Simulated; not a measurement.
# CH3Cl2FOSW: one molecule under many settings

How do the results and run time of CH3Cl2FOSW respond when the settings are drawn wide?

Method: the settings change from run to run; program: unnamed code, Gaussian basis.

## 1. The relaxed structure

The geometry comes from an earlier relaxation with PBE0-D4 in a triple-zeta def2 set; it is a stationary point, not always the lowest conformer. W takes a core potential in def2 sets; no spin-orbit term is included.

SMILES `C[O][W]([F])(=[S])([Cl])[Cl]`, 10 atoms, charge 0, spin multiplicity 1.

Atoms are counted from 1 here; the program's logs count them from 0.

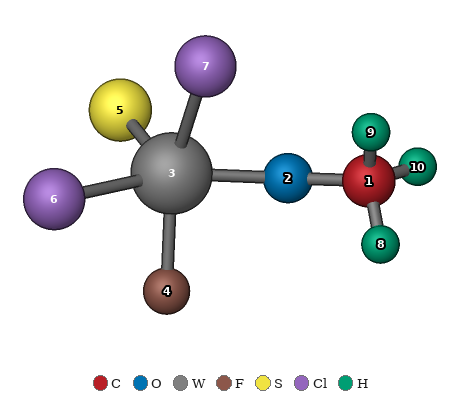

The structure; carbon red, oxygen blue, tungsten grey, fluorine brown, sulfur yellow, chlorine purple, hydrogen teal; atoms are numbered from 1 in the order of the file.

## 2. BHLYP/def2-TZVP

Options: D3(BJ) dispersion, relativity set to none.

Input file in.yaml:

```yaml
crystal:
  periodic: [false, false, false]
  atoms:
    - {symbol: C, position_ang: [0.450244, -1.721752, -0.196019]}
    - {symbol: O, position_ang: [-0.037555, -0.469836, -0.582508]}
    - {symbol: W, position_ang: [-0.408558, 1.231581, 0.007714]}
    - {symbol: F, position_ang: [-2.209776, 0.747663, 0.082989]}
    - {symbol: S, position_ang: [-0.176824, 2.443828, -1.690275]}
    - {symbol: Cl, position_ang: [-0.952475, 2.708009, 1.674337]}
    - {symbol: Cl, position_ang: [1.675522, 1.138159, 1.003228]}
    - {symbol: H, position_ang: [-0.294287, -2.247936, 0.406818]}
    - {symbol: H, position_ang: [1.364674, -1.579453, 0.390182]}
    - {symbol: H, position_ang: [0.672136, -2.301462, -1.093366]}
basis:
  gaussian: {orbitals: def2-TZVP}
hamiltonian: {xc: {name: BHLYP}, dispersion: d3bj, pseudopotentials: {relativity: none}}
output: {forces: true}
```

Run with:

```bash
dft run in.yaml --threads 2 --pin off --events-out ev --progress --plain --max-ram 32768MiB --backend cpu
```

Output, shortened:

```text
Functional definition: BHLYP
  name "BHLYP"
  cite "Becke, J. Chem. Phys. 98, 1372 (1993) doi:10.1063/1.464304"
  cite "Becke, Phys. Rev. A 38, 3098 (1988) doi:10.1103/PhysRevA.38.3098"
  cite "Lee, Yang & Parr, Phys. Rev. B 37, 785 (1988) doi:10.1103/PhysRevB.37.785"
[...]
2040 factors; their error is unknown
[...]
mean field -43559.24531515 eV, -1600.7727398149 hartree, gradient 7.5e-6 eV, S^2 0.000000; 0 other end points of the search recorded, 0 dependent functions left out
[...]
reference -43559.24552283 eV, -1600.7727474470 hartree; 45, 45 occupied and 217, 217 virtual orbitals, 2040 factors
Total energy: -43559.88363427 eV, -1600.7961976097 hartree
Atom 0 at     0.450244    -1.721752    -0.196019 Å, force     0.145591    -0.244421     0.090436 eV/Å
Atom 1 at    -0.037555    -0.469836    -0.582508 Å, force    -0.082211     0.214514     0.178579 eV/Å
Atom 2 at    -0.408558     1.231581     0.007714 Å, force    -0.063182    -0.126321    -0.626904 eV/Å
Atom 3 at    -2.209776     0.747663     0.082989 Å, force     0.167266     0.038723     0.013569 eV/Å
Atom 4 at    -0.176824     2.443828    -1.690275 Å, force    -0.045499    -0.225027     0.329698 eV/Å
Atom 5 at    -0.952475     2.708009     1.674337 Å, force    -0.043735     0.033450     0.085248 eV/Å
Atom 6 at     1.675522     1.138159     1.003228 Å, force     0.082097     0.008474     0.049749 eV/Å
Atom 7 at    -0.294287    -2.247936     0.406818 Å, force     0.204108     0.171088    -0.187853 eV/Å
Atom 8 at     1.364674    -1.579453     0.390182 Å, force    -0.290199    -0.053957    -0.194781 eV/Å
Atom 9 at     0.672136    -2.301462    -1.093366 Å, force    -0.074237     0.183478     0.262260 eV/Å
Dipole moment:     0.225131    -0.611849    -0.174589 e Å
```

Wall time 15 s (2 threads of AMD EPYC 7R13, shared host); peak memory 1.2 GiB.

Largest force 0.643 eV/Å, dipole 3.24 D.

## 3. SPW92/def2-SVP

Edit in.yaml of step 2 so:

```diff
@@ -14,4 +14,3 @@
 basis:
-  gaussian: {orbitals: def2-TZVP}
-hamiltonian: {xc: {name: BHLYP}, dispersion: d3bj, pseudopotentials: {relativity: none}}
-output: {forces: true}
+  gaussian: {orbitals: def2-SVP}
+hamiltonian: {xc: {name: SPW92}}
```

Same command.

Output:

```text
Functional definition: SPW92
  name "SPW92"
  cite "Dirac, Proc. Camb. Phil. Soc. 26, 376 (1930) doi:10.1017/S0305004100016108"
  cite "Slater, Phys. Rev. 81, 385 (1951) doi:10.1103/PhysRev.81.385"
  cite "Perdew & Wang, Phys. Rev. B 45, 13244 (1992) doi:10.1103/PhysRevB.45.13244"
  exchange = slater_x
  correlation = pw_c
1525 factors; their error is unknown
mean field evaluation 1: about -43375.3018 eV, gradient 6.7e1 eV
mean field evaluation 2: about -43210.2094 eV, gradient 2.7e2 eV
mean field evaluation 4: about -43382.8827 eV, gradient 3.2e1 eV
mean field evaluation 8: about -43384.6507 eV, gradient 1.2e0 eV
mean field evaluation 16: about -43384.5567 eV, gradient 9.1e-3 eV
mean field -43384.55666974 eV, -1594.3530505041 hartree, gradient 6.7e-6 eV, S^2 0.000000; 0 other end points of the search recorded, 0 dependent functions left out
reference -43384.55673166 eV, -1594.3530527799 hartree; 45, 45 occupied and 98, 98 virtual orbitals, 1525 factors
Total energy: -43384.55673166 eV, -1594.3530527799 hartree
```

Run time: 1.8 s. Hardware: 2 threads of AMD EPYC 7R13, shared host.

## 4. wB97M-V/def2-mTZVP

Set apart from the defaults: atoms shaken by 0.08 Å, a point charge of -1.00 e beside it, relativity set to scalar.

Input file in.yaml:

```yaml
crystal:
  periodic: [false, false, false]
  atoms:
    - {symbol: C, position_ang: [0.404202, -1.736194, -0.352044]}
    - {symbol: O, position_ang: [-0.080430, -0.402989, -0.600907]}
    - {symbol: W, position_ang: [-0.385061, 1.197822, 0.080744]}
    - {symbol: F, position_ang: [-2.147450, 0.691253, 0.098419]}
    - {symbol: S, position_ang: [-0.214208, 2.312127, -1.838531]}
    - {symbol: Cl, position_ang: [-0.996530, 2.735834, 1.520564]}
    - {symbol: Cl, position_ang: [1.685099, 1.163379, 0.948461]}
    - {symbol: H, position_ang: [-0.188595, -2.155236, 0.251813]}
    - {symbol: H, position_ang: [1.342902, -1.553304, 0.316126]}
    - {symbol: H, position_ang: [0.761026, -2.387296, -1.030667]}
basis:
  gaussian: {orbitals: def2-mTZVP, point_charges: [{charge: -1.00, position_ang: [5.039, -0.641, 0.857]}]}
hamiltonian: {xc: {name: wB97M-V}, pseudopotentials: {relativity: scalar}}
output: {forces: true}
```

The command is unchanged.

Output, shortened:

```text
Functional definition: wB97M-V
  name "wB97M-V"
  cite "Mardirossian & Head-Gordon, J. Chem. Phys. 144, 214110 (2016) doi:10.1063/1.4952647"
  cite "Becke, J. Chem. Phys. 107, 8554 (1997) doi:10.1063/1.475007"
  cite "Vydrov & Van Voorhis, J. Chem. Phys. 133, 244103 (2010) doi:10.1063/1.3521275"
  # Of w^i u^j: cxij and so on, Table III.
[...]
  gx(w, u) = 1 - cx + cx01*u + cx10*w
  gss(w, u) = css00 + css04*u^4 + css10*w + css20*w^2 + css43*w^4*u^3
  gos(w, u) = cos00 + cos10*w + (cos20 + cos21*u)*w^2 + (cos60 + cos61*u)*w^6
[...]
      + integral(e_c_pw_mod_opposite_spin*gos(b97_w_opposite, b97_u_opposite)) + vv10(b, c)
1614 factors; integrals over basis functions are off by at most 8.6e-4 eV
424 factors; integrals over basis functions are off by at most 7.3e-6 eV
[...]
Relativity: scalar
Atom 0 at     0.404202    -1.736194    -0.352044 Å, force     5.656637     5.977858     1.446062 eV/Å
Atom 1 at    -0.080430    -0.402989    -0.600907 Å, force     1.000612    -4.129923    -1.399477 eV/Å
Atom 2 at    -0.385061     1.197822     0.080744 Å, force     1.627155     2.749576    -5.525745 eV/Å
Atom 3 at    -2.147450     0.691253     0.098419 Å, force    -2.193670    -0.615116     0.554274 eV/Å
Atom 4 at    -0.214208     2.312127    -1.838531 Å, force    -0.164159    -0.893768     2.483589 eV/Å
Atom 5 at    -0.996530     2.735834     1.520564 Å, force    -0.794895     1.978173     2.236111 eV/Å
Atom 6 at     1.685099     1.163379     0.948461 Å, force     0.766690    -0.171246     0.581734 eV/Å
Atom 7 at    -0.188595    -2.155236     0.251813 Å, force    -5.127024    -3.403515     4.383100 eV/Å
Atom 8 at     1.342902    -1.553304     0.316126 Å, force    -1.170303    -0.204925    -1.078610 eV/Å
Atom 9 at     0.761026    -2.387296    -1.030667 Å, force     0.563959    -1.250640    -3.676705 eV/Å
Dipole moment:     0.719707    -1.028060     0.225221 e Å
```

Run time: 25 s. Hardware: 2 threads of AMD EPYC 7R13, shared host; peak memory 0.84 GiB.

Largest force 8.356 eV/Å, dipole 6.12 D.

## 5. r2SCAN0/def2-TZVPD

Input file in.yaml:

```yaml
crystal:
  periodic: [false, false, false]
  atoms:
    - {symbol: C, position_ang: [0.450244, -1.721752, -0.196019]}
    - {symbol: O, position_ang: [-0.037555, -0.469836, -0.582508]}
    - {symbol: W, position_ang: [-0.408558, 1.231581, 0.007714]}
    - {symbol: F, position_ang: [-2.209776, 0.747663, 0.082989]}
    - {symbol: S, position_ang: [-0.176824, 2.443828, -1.690275]}
    - {symbol: Cl, position_ang: [-0.952475, 2.708009, 1.674337]}
    - {symbol: Cl, position_ang: [1.675522, 1.138159, 1.003228]}
    - {symbol: H, position_ang: [-0.294287, -2.247936, 0.406818]}
    - {symbol: H, position_ang: [1.364674, -1.579453, 0.390182]}
    - {symbol: H, position_ang: [0.672136, -2.301462, -1.093366]}
basis:
  gaussian: {orbitals: def2-TZVPD}
hamiltonian: {xc: {name: r2SCAN0}}
output: {forces: true}
```

Run with:

```bash
dft run in.yaml --threads 2 --pin off --events-out ev --progress --plain --max-ram 32768MiB --backend cuda --devices 0, --max-vram 18GiB
```

Output, shortened:

```text
Functional definition: r2SCAN0
  name "r2SCAN0"
  cite "Bursch, Neugebauer, Ehlert & Grimme, J. Chem. Phys. 156, 134105 (2022) doi:10.1063/5.0086040"
  cite "Furness, Kaplan, Ning, Perdew & Sun, J. Phys. Chem. Lett. 11, 8208 (2020) doi:10.1021/acs.jpclett.0c02405"
  cite "Furness, Kaplan, Ning, Perdew & Sun, J. Phys. Chem. Lett. 11, 9248 (2020) doi:10.1021/acs.jpclett.0c03077"
  parent r2scan
[...]
2055 factors; their error is unknown
[...]
mean field -43559.51954839 eV, -1600.7828177006 hartree, gradient 2.9e-5 eV, S^2 0.000000; 0 other end points of the search recorded, 0 dependent functions left out
[...]
reference -43559.51957395 eV, -1600.7828186398 hartree; 45, 45 occupied and 280, 280 virtual orbitals, 2055 factors
Total energy: -43559.51957395 eV, -1600.7828186398 hartree
Atom 0 at     0.450244    -1.721752    -0.196019 Å, force     0.063183    -0.120630     0.053929 eV/Å
Atom 1 at    -0.037555    -0.469836    -0.582508 Å, force    -0.043742     0.110433     0.076295 eV/Å
Atom 2 at    -0.408558     1.231581     0.007714 Å, force    -0.042097    -0.022965    -0.199966 eV/Å
Atom 3 at    -2.209776     0.747663     0.082989 Å, force     0.179706     0.041563     0.001746 eV/Å
Atom 4 at    -0.176824     2.443828    -1.690275 Å, force    -0.030883    -0.121198     0.166154 eV/Å
Atom 5 at    -0.952475     2.708009     1.674337 Å, force    -0.010230    -0.042484    -0.023570 eV/Å
Atom 6 at     1.675522     1.138159     1.003228 Å, force    -0.041079    -0.008099    -0.016491 eV/Å
Atom 7 at    -0.294287    -2.247936     0.406818 Å, force     0.101912     0.085528    -0.092899 eV/Å
Atom 8 at     1.364674    -1.579453     0.390182 Å, force    -0.138561    -0.018070    -0.093441 eV/Å
Atom 9 at     0.672136    -2.301462    -1.093366 Å, force    -0.038209     0.095923     0.128244 eV/Å
Dipole moment:     0.204756    -0.638358    -0.163368 e Å
```

Run time: 19 s. Hardware: 1 × H100 (card shared with other runs) with 2 threads of AMD EPYC 7R13, shared host; peak host memory 0.97 GiB.

Largest force 0.208 eV/Å, dipole 3.31 D.

## 6. CCSD/def2-mTZVPP

Set apart from the defaults: a point charge of 0.50 e beside it, high accuracy.

Edit in.yaml of step 5 so:

```diff
@@ -14,4 +14,5 @@
 basis:
-  gaussian: {orbitals: def2-TZVPD}
-hamiltonian: {xc: {name: r2SCAN0}}
-output: {forces: true}
+  gaussian: {orbitals: def2-mTZVPP, point_charges: [{charge: 0.50, position_ang: [4.885, -0.797, 0.824]}]}
+hamiltonian: {xc: {name: HF}}
+correlation: {method: ccsd}
+accuracy: high
```

Same command.

Output, shortened:

```text
Functional definition: HF
  name "HF"
  cite "Fock, Z. Phys. 61, 126 (1930) doi:10.1007/BF01340294"
  parent pbe
[...]
3965 factors; integrals over basis functions are off by at most 1.8e-7 eV
[...]
mean field -43458.77539894 eV, -1597.0805384950 hartree, gradient 2.0e-8 eV, S^2 0.000000; 0 other end points of the search recorded, 0 dependent functions left out
18 core orbitals not correlated: weight in the atoms' cores, before any rotation towards them, 1.000 or more for the frozen orbitals, at most 0.000 for the correlated occupied ones
reference -43458.77539894 eV, -1597.0805384950 hartree; 27, 27 occupied and 154, 154 virtual orbitals, 3965 factors
second order -38.97717804 eV of doubles, -0.00000000 eV of singles
cycle   1  -36.52964649 eV  change     2.4e0 eV  update   2.7e-1
[...]
cycle  27  -38.38722853 eV  change   2.9e-10 eV  update   2.0e-9
Total energy: -43497.16262747 eV, -1598.4912431237 hartree
```

It took 16 s on 1 × H100 (card shared with other runs) with 2 threads of AMD EPYC 7R13, shared host; peak host memory 1.1 GiB.

T1 0.017.

[end of part 1 of 2]
